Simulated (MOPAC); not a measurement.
**C6H12S (thiepane) at RM1**

Aim: the adiabatic ionisation energy of C6H12S (thiepane) at RM1, from 2 runs. 

Program for the calculation: MOPAC 23.2.5.

4 further runs of the same task are left out: 4 set aside as unsound or not needed.

**The experiment to reproduce.**

CRC Handbook of Chemistry and Physics quotes, for the gas at 298.15 K: heat of formation -15.7 kcal/mol.

The runs below are set against these values where they give the same quantity.

### 1 The molecule

C6H12S: 19 atoms, total charge 0, spin state singlet. As SMILES, `C1CCCSCC1`. All atoms were displaced at random from a relaxed shape. The run starts from this shape.

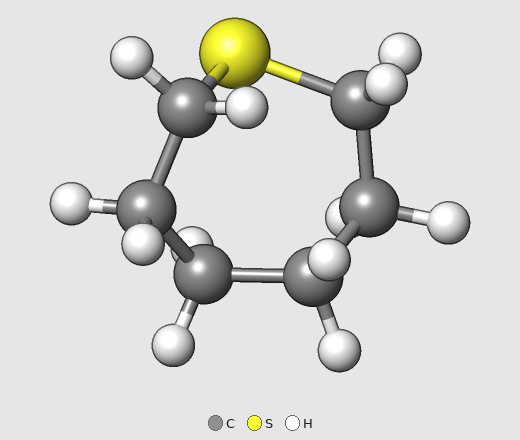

The structure, seen from a chosen angle (carbon grey, sulfur yellow, hydrogen white).

### 2 A structure relaxation at RM1

File mol.mop:

```
RM1 BONDS GNORM=0.01 GRADIENTS DISP CYCLES=300 THREADS=1 AUX(PRECISION=6)
job C6H12S

C      0.071364    -0.134392    -1.349964
C     -0.749729    -1.120384    -0.511737
C     -0.027296    -1.629350     0.740311
C      0.592404    -0.535968     1.606683
S     -0.415069     0.967607     1.743184
C      0.225239     1.866606     0.258917
C     -0.281101     1.313877    -1.056526
H      1.127757    -0.267738    -1.191940
H     -0.158979    -0.318234    -2.412377
H     -1.002589    -1.984445    -1.088434
H     -1.661170    -0.635706    -0.207088
H      0.782765    -2.321201     0.456511
H     -0.716315    -2.208194     1.350655
H      1.558893    -0.225479     1.224707
H      0.731360    -0.882779     2.633748
H     -0.123714     2.904679     0.425539
H      1.309813     1.833333     0.332420
H     -1.390570     1.440305    -1.092332
H      0.132047     1.989415    -1.834630
```

Started as:

```sh
$ mopac mol.mop
```

mol.out:

```text
MOPAC v23.2.5
RM1 CALCULATION RESULTS
[...]
 *  GNORM      - EXIT WHEN GRADIENT NORM DROPS BELOW 0.010
[...]
           Empirical Formula: C6 H12 S  =    19 atoms
      MOLECULAR POINT GROUP   :   C1
[...]
 CYCLE:     1 TIME:   0.008 TIME LEFT:  2.00D  GRAD.:    87.406 HEAT: -15.62546
[...]
 CYCLE:    66 TIME:   0.004 TIME LEFT:  2.00D  GRAD.:     0.057 HEAT: -19.95993
[...]
     SCF FIELD WAS ACHIEVED
[...]
                              SUM =        -19.95993 KCAL/MOL = FINAL HEAT OF FORMATION
          TOTAL ENERGY            =      -1111.43848 EV
          ELECTRONIC ENERGY       =      -5468.78253 EV
          CORE-CORE REPULSION     =       4357.34405 EV
          COSMO AREA              =        151.15 SQUARE ANGSTROMS
          COSMO VOLUME            =        154.38 CUBIC ANGSTROMS
          GRADIENT NORM           =          0.05668          =       0.01300 PER ATOM
          IONIZATION POTENTIAL    =          8.830464 EV
          HOMO LUMO ENERGIES (EV) =         -8.830  1.321
          NO. OF FILLED LEVELS    =         21
          MOLECULAR WEIGHT        =        116.2208         POINT GROUP:  C1
[...]
              NET ATOMIC CHARGES AND DIPOLE CONTRIBUTIONS
  ATOM NO.   TYPE          CHARGE      No. of ELECS.   s-Pop       p-Pop
    1          C          -0.119132        4.1191     1.16940     2.94973
    2          C          -0.120928        4.1209     1.17020     2.95073
    3          C          -0.106465        4.1065     1.16752     2.93894
    4          C          -0.203208        4.2032     1.19634     3.00687
    5          S           0.005582        5.9944     1.91530     4.07912
    6          C          -0.203453        4.2035     1.19653     3.00692
    7          C          -0.112201        4.1122     1.16856     2.94364
    8          H           0.065005        0.9350     0.93499
    9          H           0.057270        0.9427     0.94273
   10          H           0.055853        0.9441     0.94415
   11          H           0.080956        0.9190     0.91904
   12          H           0.058846        0.9412     0.94115
[...]
 DIPOLE           X         Y         Z       TOTAL
 POINT-CHG.     0.062    -0.159    -0.418     0.452
 HYBRID         0.995    -0.344    -0.892     1.380
 SUM            1.058    -0.503    -1.310     1.757
[...]
 * JOB ENDED NORMALLY *
[...]
```

Run time: 0.28 s. Hardware: 1 thread of Arm Neoverse V2, shared host.

Steps, from the record of the run:

```
step  energy from the first frame kept (eV)  largest force (eV/Å)
   0                                 0.0000                1.7323
   3                                -0.1493                0.5127
   6                                -0.1691                0.3678
   9                                -0.1784                0.2253
  12                                -0.1818                0.0717
  15                                -0.1844                0.1188
  18                                -0.1858                0.0437
  21                                -0.1869                0.0404
  24                                -0.1875                0.0235
  27                                -0.1878                0.0171
  30                                -0.1878                0.0058
  33                                -0.1879                0.0054
  36                                -0.1879                0.0049
  39                                -0.1879                0.0062
  42                                -0.1879                0.0045
  45                                -0.1880                0.0027
  48                                -0.1880                0.0019
  51                                -0.1880                0.0011
  54                                -0.1880                0.0005
  57                                -0.1880                0.0004
  60                                -0.1880                0.0003
  63                                -0.1880                0.0004
  65                                -0.1880                0.0013
```

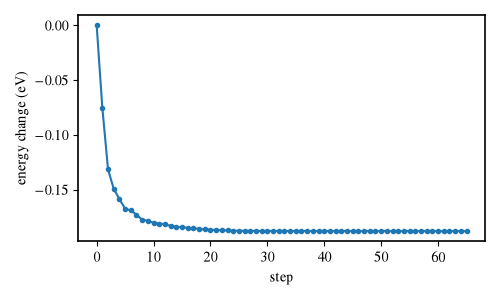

Energy along the run.

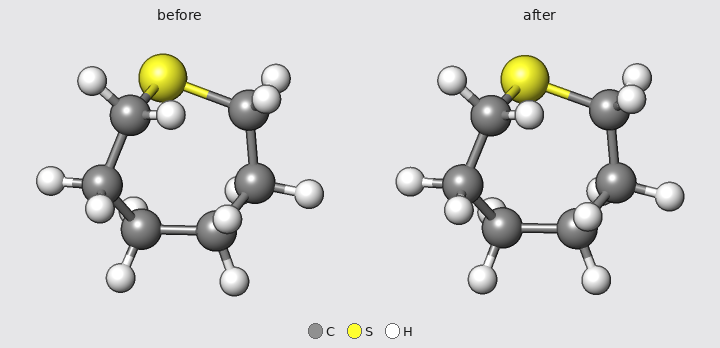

Before and after, at one scale.

After the run. Some bond lengths: C1–C2 1.528 Å, C2–C3 1.525 Å, C3–C4 1.517 Å, C4–S5 1.808 Å, S5–C6 1.809 Å, C1–C7 1.528 Å, C6–C7 1.515 Å, C1–H8 1.109 Å, C1–H9 1.112 Å, C2–H10 1.112 Å, C2–H11 1.111 Å, C3–H12 1.112 Å, C3–H13 1.112 Å, C4–H14 1.106 Å, C4–H15 1.107 Å, C6–H16 1.107 Å. Some angles: C1–C2–C3 113.6°, C2–C1–C7 112.6°, C2–C3–C4 114.0°, C3–C4–S5 113.7°, C4–S5–C6 101.2°, S5–C6–C7 113.6°, C1–C7–C6 113.2°, C1–C2–H10 109.7°, C1–C2–H11 111.1°, C3–C2–H10 108.5°.

### 3 The doublet cation: a structure relaxation at RM1

File run.mop:

```
RM1 DISP GNORM=0.05 CHARGE=1 CYCLES=300 DOUBLET AUX(PRECISION=9) THREADS=1
RM1 optimise

C      0.083937 +1    -0.118814 +1    -1.308638 +1
C     -0.748644 +1    -1.105692 +1    -0.492153 +1
C     -0.029676 +1    -1.632806 +1     0.745731 +1
C      0.598464 +1    -0.549762 +1     1.602858 +1
S     -0.391348 +1     0.959872 +1     1.706241 +1
C      0.208183 +1     1.872145 +1     0.264078 +1
C     -0.312040 +1     1.334733 +1    -1.053603 +1
H      1.170927 +1    -0.267520 +1    -1.143434 +1
H     -0.047348 +1    -0.336216 +1    -2.391724 +1
H     -1.035813 +1    -1.971112 +1    -1.129504 +1
H     -1.724967 +1    -0.661521 +1    -0.202247 +1
H      0.755426 +1    -2.363591 +1     0.450591 +1
H     -0.744476 +1    -2.232855 +1     1.350823 +1
H      1.618711 +1    -0.296223 +1     1.260616 +1
H      0.720332 +1    -0.891846 +1     2.649024 +1
H     -0.125382 +1     2.915187 +1     0.429097 +1
H      1.313189 +1     1.904319 +1     0.281793 +1
H     -1.414704 +1     1.457394 +1    -1.115816 +1
H      0.075448 +1     1.975499 +1    -1.877763 +1
```

Started as:

```sh
$ mopac run.mop
```

run.out:

```text
MOPAC v23.2.5
RM1 CALCULATION RESULTS
[...]
 *  GNORM      - EXIT WHEN GRADIENT NORM DROPS BELOW 0.050
[...]
           Empirical Formula: C6 H12 S  =    19 atoms
      MOLECULAR POINT GROUP   :   C1
[...]
 CYCLE:     1 TIME:   0.016 TIME LEFT:  2.00D  GRAD.:    48.461 HEAT:  173.2971
[...]
 CYCLE:    53 TIME:   0.004 TIME LEFT:  2.00D  GRAD.:     0.042 HEAT:  170.8532
[...]
     SCF FIELD WAS ACHIEVED
[...]
                              SUM =        170.85315 KCAL/MOL = FINAL HEAT OF FORMATION
          TOTAL ENERGY            =      -1103.16404 EV
          ELECTRONIC ENERGY       =      -5487.83630 EV
          CORE-CORE REPULSION     =       4384.67226 EV
          COSMO AREA              =        150.24 SQUARE ANGSTROMS
          COSMO VOLUME            =        153.01 CUBIC ANGSTROMS
          GRADIENT NORM           =          0.04241          =       0.00973 PER ATOM
          IONIZATION POTENTIAL    =         15.334778 EV
          ALPHA SOMO LUMO (EV)    =        -15.335 -5.083
          BETA  SOMO LUMO (EV)    =        -15.408 -7.577
          NO. OF ALPHA ELECTRONS  =         21
          NO. OF BETA  ELECTRONS  =         20
          MOLECULAR WEIGHT        =        116.2208         POINT GROUP:  C1
[...]
              NET ATOMIC CHARGES AND DIPOLE CONTRIBUTIONS
  ATOM NO.   TYPE          CHARGE      No. of ELECS.   s-Pop       p-Pop
    1          C          -0.159641        4.1596     1.17300     2.98665
    2          C          -0.172653        4.1727     1.17636     2.99629
    3          C          -0.080401        4.0804     1.17066     2.90975
    4          C          -0.546328        4.5463     1.22973     3.31659
    5          S           1.062337        4.9377     1.86640     3.07126
    6          C          -0.549037        4.5490     1.23025     3.31879
    7          C          -0.082179        4.0822     1.17176     2.91042
    8          H           0.091148        0.9089     0.90885
    9          H           0.112821        0.8872     0.88718
   10          H           0.118493        0.8815     0.88151
   11          H           0.073000        0.9270     0.92700
   12          H           0.113968        0.8860     0.88603
[...]
 DIPOLE           X         Y         Z       TOTAL
 POINT-CHG.    -1.069     1.981     3.582     4.230
 HYBRID         1.484    -0.171    -0.853     1.721
 SUM            0.416     1.810     2.728     3.300
[...]
                    (S**2)  =    0.766800
[...]
 * JOB ENDED NORMALLY *
[...]
```

Wall time 0.32 s (1 thread of Arm Neoverse V2, shared host).

Steps, from the record of the run:

```
step  energy from the first frame kept (eV)  largest force (eV/Å)
   0                                 0.0000                1.2924
   3                                -0.0817                0.6251
   6                                -0.0984                0.2128
   9                                -0.1017                0.0721
  12                                -0.1030                0.0907
  15                                -0.1038                0.0294
  18                                -0.1045                0.0565
  21                                -0.1051                0.0273
  24                                -0.1054                0.0158
  27                                -0.1055                0.0118
  30                                -0.1056                0.0110
  33                                -0.1058                0.0133
  36                                -0.1059                0.0062
  39                                -0.1060                0.0045
  42                                -0.1060                0.0056
  45                                -0.1060                0.0031
  48                                -0.1060                0.0017
  51                                -0.1060                0.0012
  52                                -0.1060                0.0009
```

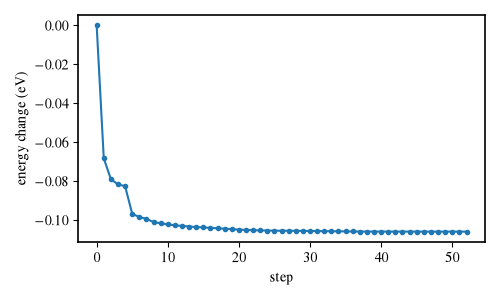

Energy along the run.

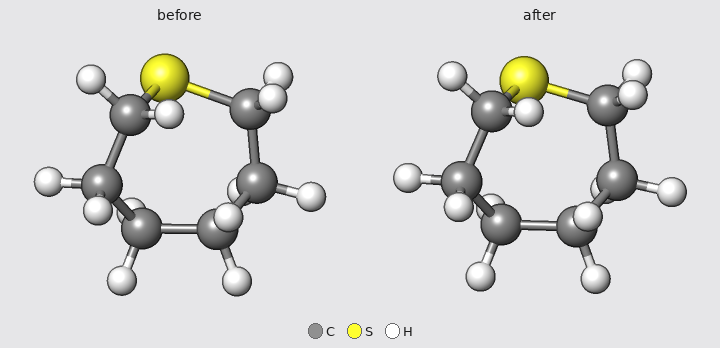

Before and after, at one scale.

After the run. Some bond lengths: C1–C2 1.527 Å, C2–C3 1.525 Å, C3–C4 1.536 Å, C4–S5 1.734 Å, S5–C6 1.732 Å, C1–C7 1.525 Å, C6–C7 1.534 Å, C1–H8 1.110 Å, C1–H9 1.114 Å, C2–H10 1.115 Å, C2–H11 1.114 Å, C3–H12 1.113 Å, C3–H13 1.112 Å, C4–H14 1.113 Å, C4–H15 1.116 Å, C6–H16 1.116 Å. Some angles: C1–C2–C3 113.6°, C2–C1–C7 112.7°, C2–C3–C4 112.4°, C3–C4–S5 111.2°, C4–S5–C6 103.4°, S5–C6–C7 112.6°, C1–C7–C6 112.6°, C1–C2–H10 109.5°, C1–C2–H11 111.6°, C3–C2–H10 108.1°.

### 4 Results

Level: RM1.

| quantity | value |
| --- | --- |
| run 1, RM1: total energy at the end | -40.84461 Eh |
| run 1, RM1: dipole moment | 1.76 D |
| run 1, RM1: HOMO energy | -8.83 eV |
| run 1, RM1: LUMO energy | 1.32 eV |
| run 1, RM1: HOMO–LUMO gap | 10.15 eV |
| run 1, RM1: heat of formation | -20.0 kcal/mol |
| doublet cation: total energy at the end | -40.54053 Eh |
| doublet cation: HOMO energy (over α and β) | -15.34 eV |
| doublet cation: LUMO energy (over α and β) | -7.58 eV |
| doublet cation: heat of formation | 170.9 kcal/mol |
| doublet cation: ⟨S²⟩ | 0.767 |
| adiabatic ionisation energy (to the doublet cation, no zero-point term) | 8.274 eV |

In words: The adiabatic ionisation energy (to the doublet cation, no zero-point term) is 8.27 eV (798 kJ/mol). The optimisation (run 1, RM1) took 65 steps and changed the energy by -0.188 eV. The measured heat of formation at 298 K is -15.7 kcal/mol (CRC Handbook of Chemistry and Physics); the method is off by -4.2 kcal/mol. The optimisation (doublet cation) took 52 steps and changed the energy by -0.106 eV.
